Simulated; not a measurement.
# Which axis? Three views of AlH₃

AlH₃ (space group R3̄c, No. 167), with a = 4.293 Å and c = 11.688 Å. Cell and atoms were relaxed with LDA.

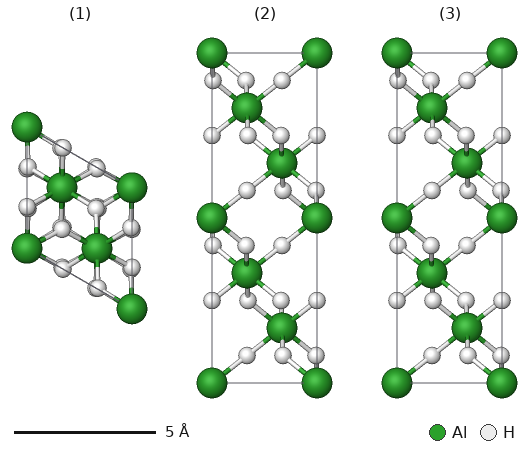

## Exercises

1. Which panel looks down c?

## Answers

1. Panel (1). Down c the outline of a hexagonal cell is a rhombus with angles of 60° and 120°, 4.29 Å on a side. The other two show rectangles of 3.72 by 11.69 Å, since a and b make an angle of 120° and so one of them is seen foreshortened.

Atoms that lie behind one another merge in such a view: the 38 balls drawn show at 30 places down a, 30 places down b and 22 places down c.

Run time: 3 s on 4 threads of Arm Neoverse V1, shared host (cell relaxation, LDA, AlH3, 8 atoms, k-mesh 5×5×5, cutoff 420 eV).
